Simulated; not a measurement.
# Charge state +1 of H_i (bond centre, by Cl) in AgCl (Fm-3m), part 2 of 2

Aim: the structure, spin and electronic states of H_i (bond centre, by Cl) in AgCl (Fm-3m) with charge +1. The model is a cell of 54 host atoms with 1 H put in.

Plane-wave PAW DFT, r2SCAN; relaxation and single points of a defect supercell at fixed charge in a uniform background.

So far: Starting point; Relaxation, r2SCAN.

## (3) Single point on the relaxed structure

Level of this step: plane-wave PAW DFT, r2SCAN; single point of a charged defect supercell on the structure relaxed with r2SCAN; PAW set soft_1.

The relaxed structure is kept and the sampling changed to a 2×2×2 shifted mesh. This run also reports how far each state near the gap is spread.

The sampling is now a 2×2×2 shifted mesh.

Input file qp1.point/input.yaml:

```yaml
crystal:
  checkpoint: "../qp1.relax.run"
  host: checkpoint
total_charge: 1
basis:
  ecutwfc: 500
  xc_grid: 2
hamiltonian:
  xc: r2scan
  pseudopotentials: { kind: paw, paw: { folder: soft_1 } }
kpoints:
  mp_grid: { grid: [2, 2, 2], shift: [0.5, 0.5, 0.5] }
scf:
  occupations: { method: fermi_dirac, width: 0.01 }
  max_iter: 60
output:
  forces: true
  eigenvalues: true
  charged_corrections:
    epsilon: 5.33
    static_epsilon: 16.41
    defect_position: [0.416667, 0.583333, 0.583333]
  eigenstates: { localisation: true }
  populations: true
  band_densities: [{ bands: [v1, v1] }, { bands: [c1, c1] }]
  write_density: true
  write_potential: true
  volumetric_format: npy
checkpoint:
  read: "../qp1.relax.run"
  write: "../qp1.point.run"
  compress: false
  write_wavefunctions: false
  write_every: 100000
```

Started as:

```
$ dft run input.yaml --threads 4 --pin off --max-ram 15073MiB --backend cpu --events-out ev --progress --plain --runs-dir out
```

Numbers of over 12 decimals in the logs are rounded to 6 here.

The log of the run:

```text
[...]
crystal.checkpoint: the structure is that of <dir>, a `relax` run, at its step 6: its result, under r2scan at a charge of 1 e; 55 atoms read, 0 with a starting moment; crystal.structure_sha256 for this input is
[...]
Crystal: 55 atoms, lattice volume = 1151.026 Å³
Basis set: ecut = 500 eV, 29123 PW (Γ), exchange–correlation on 180×180×180 points (8 copies of the dense FFT grid, shifted against one another)
Bands: 422, of which v1, the nominal top of the filled ones, is band 351 counted from 1 (350 counted from 0)
Symmetry: 1 space group operations
[...]
k-points: 4 of 8 (time reversal used)
[...]
Stability of the state it starts from, as read at its close in the unpolarized treatment: not read negative (Ritz values of 1 − χ₀K, real part plus size of imaginary part, from 0.99 to 1.6, by its mixing steps under no symmetry)
[...]
SCF iter   6: F=-234620.981290 eV  HF=-234620.981290 eV  |F-HF|=4.42e-9  |Δ(HF+E_count)|=   3.74e-8  Δρ=2.08e-6  dr2=4.59e-8  dr2_τ=3.60e-9  ethr=1.42e-11  ⟨swp⟩=9.2  Hψ=12277  notcnv=0
SCF 1 converged in 6 iterations: F = -234620.981290 eV  dr2 = 4.59e-8
[...]
SCF converged after 6 iterations
Free energy (F): -234620.981290 eV
[...]
Internal energy: -234620.981290 eV  (E = F + TS)
E sigma→0 (E₀):  -234620.981290 eV
Fermi energy:    8.596975 eV
[...]
--- Forces (eV/Å), atoms counted from 1 ---
  atom   1  Ag     0.00023183     0.00143081     0.00129022
  atom   2  Cl    -0.00058913    -0.00187479    -0.00132977
  [... 9 atoms left out ...]
  atom  12  Cl     0.00040231     0.00089032    -0.00534678
  [... 3 atoms left out ...]
  atom  16  Cl     0.00135106    -0.00614921     0.00150385
  [... 11 atoms left out ...]
  atom  28  Cl    -0.00981613    -0.00012532     0.00116277
  atom  29  Ag    -0.00363683    -0.00506919    -0.00282112
  atom  30  Cl    -0.00073889     0.00782089    -0.00288673
  [... 2 atoms left out ...]
  atom  33  Ag    -0.00465091    -0.00216070    -0.00592983
  atom  34  Cl     0.00040376    -0.00281193     0.00795235
  atom  35  Ag    -0.00826791     0.00809718     0.00711057
  [... 11 atoms left out ...]
  atom  47  Ag     0.01012871     0.00084441     0.00595370
  [... 7 atoms left out ...]
  atom  55  H      0.01620093    -0.00229483    -0.00219230
  max |Σ_I F_I| component: 6.21e-4 eV/Å
--- Charged-cell corrections in eV (Makov–Payne, q = +1.000 e, ε = 5.330 of the electrons, 16.410 with the ions) ---
[...]
E_corr1          = +0.372282  (monopole, q²α_M/2εL)
  F Makov-Payne    = n/a  (the rows are of the electrons' constant alone; dft place-levels tells what screens the charge)
[...]
--- Band table (eV) ---
[...]
[... further k-points left out ...]
--- Löwdin populations: 55 sites ---
  site symbol       q [e]
     0     Ag     18.3866
     1     Cl      7.5176
  [... 9 atoms left out ...]
    11     Cl      7.5185
  [... 3 atoms left out ...]
    15     Cl      7.5184
  [... 11 atoms left out ...]
    27     Cl      7.1359
    28     Ag     18.3950
    29     Cl      7.5188
  [... 2 atoms left out ...]
    32     Ag     18.3950
    33     Cl      7.5188
    34     Ag     18.3156
  [... 11 atoms left out ...]
    46     Ag     18.3950
  [... 7 atoms left out ...]
    54      H      0.8419
  spilling = 0.002889 (of n_electrons = 702.000000)
--- Band densities, each state counted as filled ---
  window                                       electrons  max residual (eV)  cut levels
  bands: [v1, v1]                               2.000000             2.1e-9           0
  bands: [c1, c1]                               2.000000             8.4e-5           0
```

It took 4.9 min on 4 threads of Arm Neoverse V1, shared host; peak memory 9.8 GiB; 19 min of CPU time.

In the SCF lines HF is the Harris–Foulkes energy and dr2 the Hartree energy of the density residual, in eV; the loop may stop once dr2 is under the threshold and the program's other checks hold. Hψ counts applications of the Hamiltonian.

Under r2SCAN at a 2×2×2 shifted mesh the largest force component on this structure is 0.02 eV/Å.

States next to the filling edge at the first k-point, on the run's own zero (eigenstates.tsv). The participation number counts the atoms that a state is spread over, of 55; bands count from 0.

| spin | band | energy (eV) | occupation | participation | largest share on | share |
| --- | --- | --- | --- | --- | --- | --- |
| both | 345 | 7.539 | 2.00 | 44.0 | Ag1 | 0.05 |
| both | 346 | 7.649 | 2.00 | 41.5 | Ag1 | 0.04 |
| both | 347 | 7.650 | 2.00 | 43.7 | Ag1 | 0.06 |
| both | 348 | 7.668 | 2.00 | 40.7 | Ag1 | 0.04 |
| both | 349 | 7.694 | 2.00 | 45.3 | Ag41 | 0.03 |
| both | 350 | 7.707 | 2.00 | 38.8 | Ag9 | 0.04 |
| both | 351 | 9.484 | 0.00 | 48.3 | Ag35 | 0.05 |
| both | 352 | 10.447 | 0.00 | 10.8 | H55 | 0.19 |
| both | 353 | 11.236 | 0.00 | 50.9 | Ag31 | 0.03 |
| both | 354 | 11.393 | 0.00 | 36.7 | Ag31 | 0.04 |
| both | 355 | 11.407 | 0.00 | 38.3 | Ag53 | 0.06 |

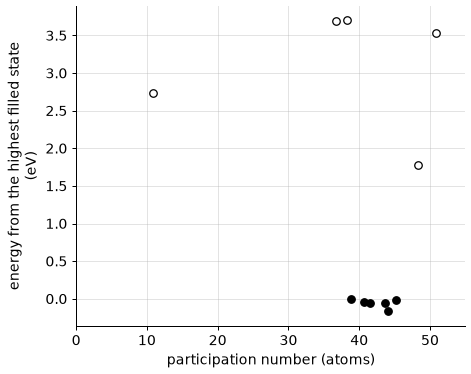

States next to the filling edge at the first k-point: energy against spread. Filled marks are occupied, open marks empty.

Under r2SCAN at the first k-point of a 2×2×2 shifted mesh, the highest filled state is spread over 39 of 55 atoms, and the lowest empty one, 1.78 eV above it, is spread over 48 of 55 atoms.

Löwdin populations of the atoms near the centre, and their excess over far atoms of the same element, which can also hold differences between inequivalent host sites (the log counts sites from 0):

| atom | distance from the centre (Å) | electrons | excess |
| --- | --- | --- | --- |
| H55 | 0.14 | 0.842 | - |
| Cl28 | 1.50 | 7.136 | -0.382 |
| Ag35 | 1.74 | 18.316 | -0.076 |
| Cl30 | 2.99 | 7.519 | 0.001 |
| Cl34 | 2.99 | 7.519 | 0.001 |
| Cl12 | 3.00 | 7.519 | 0.001 |
| Cl16 | 3.00 | 7.518 | 0.000 |
| Ag29 | 3.23 | 18.395 | 0.003 |

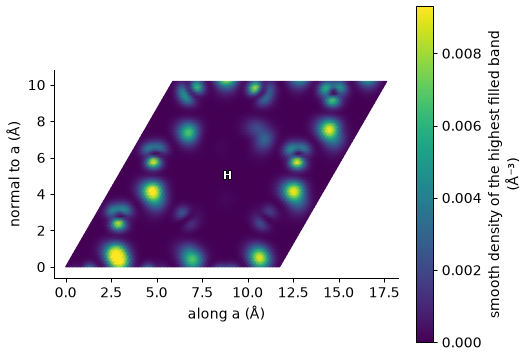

Smooth density of the highest filled band in the ac plane at fractional y = 0.583, through the centre, with atoms of H within 0.45 Å of it.

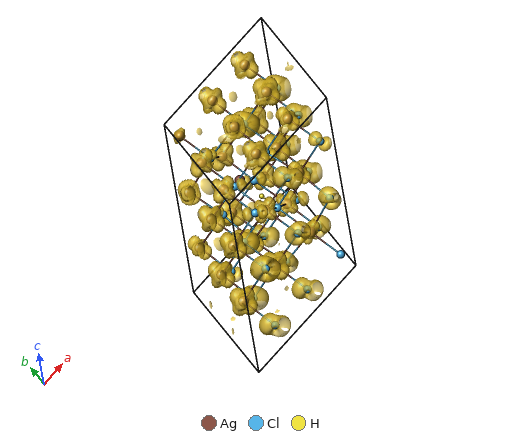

Surface of smooth density of the highest filled band = 0.0053 Å⁻³, which holds about 70 % of the integral of its size. H lies hidden behind other atoms in this view.

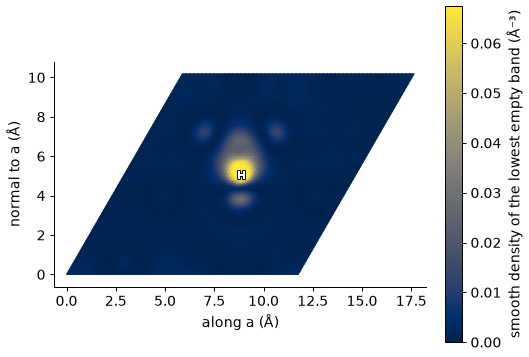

Smooth density of the lowest empty band in the ac plane at fractional y = 0.583, through the centre, with atoms of H within 0.45 Å of it.

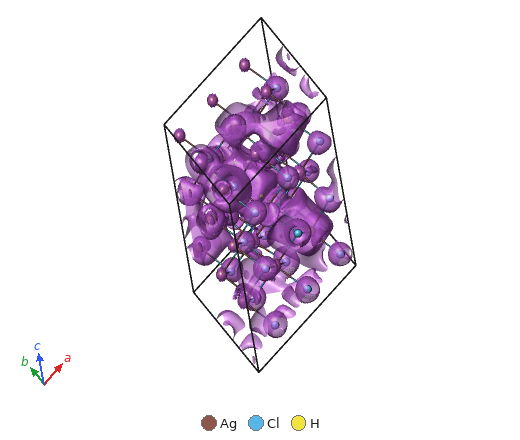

Surface of smooth density of the lowest empty band = 0.0014 Å⁻³, which holds about 70 % of the integral of its size. H lies hidden behind other atoms in this view.

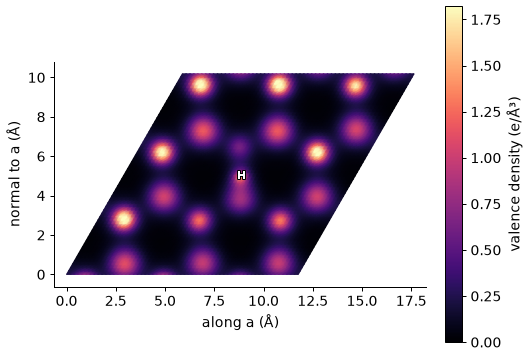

Valence density in the ac plane at fractional y = 0.583, through the centre, with atoms of H within 0.45 Å of it. It is the smooth field of the valence electrons, not physical close to the nuclei.

From the caveats of place-levels on the r2SCAN run of this state at a 2×2×2 shifted mesh, each cut to its opening words:

- charge +1: it parts from the run at its places by a charge that spreads by about 2.5 Å along one vector (1.7 Å or more is wide), by its potential at epsilon 5.33, taken [...]
- charge +1: its alignment with the host at atomic sites is doubtful: the cell is too small to show whether the defect's potential has decayed: take a larger one

## (4) Results

* charge: +1
* total moment: none, the run has no spin polarisation
* energy gained in the first finished relaxation of this state as set up: 1.25 eV, from the start as set up
* largest displacement from the places given at the start: 0.35 Å
* neighbours of H55: Cl 1.36, Ag 1.88, Cl 3.05, Cl 3.05, Cl 3.07, Cl 3.07 Å
* highest filled state at the first k-point: spread over 39 of 55 atoms
* lowest empty state at the first k-point: 1.78 eV above it, spread over 48 of 55 atoms

At charge +1 the cell relaxes by 1.25 eV from its start (a figure that depends in part on that start) in its first finished relaxation; after the last one (r2SCAN) atoms stand up to 0.35 Å from the places given at the start; at the first k-point the highest filled state is spread over 39 of 55 atoms and the lowest empty one lies 1.78 eV above it. place-levels (r2SCAN) holds charge +1 at 0 μB, and puts (+1/0) at 1.43 eV (no change of the lowest state) above the valence top, with a gap of 1.47 eV. The energy fell by 1.246 eV from the randomly displaced start; against the sites as typed, Ag35 ends farthest off, by 0.35 Å, once the mean shift is taken out. Against a neutral run at the same places, place-levels reads the difference in charge as wide (2.54 Å where it is widest against the cell, wide from 1.66 Å); the carrier so read can be that of either run. What this leaves open: r2SCAN makes the gap too small and tends to spread out bound carriers; spin–orbit coupling, which can matter with heavy atoms, is left out.

[Logs are printed without paths, hosts, clocks, repeated set-up lines and the standing remarks that a program may print on its own settings, such as how far it seeks lower states.]

[Hosts, paths, dates, database ids (printed as entryN), source tags and the programs' standing remarks are cut or masked in the printed files.]

[A defect's name tells the site on which it was built; relaxed atoms can leave that site.]

[For some hosts the program warned that the k-mesh of the response run may be too coarse for force constants and the static dielectric constant; such warnings are not shown here.]
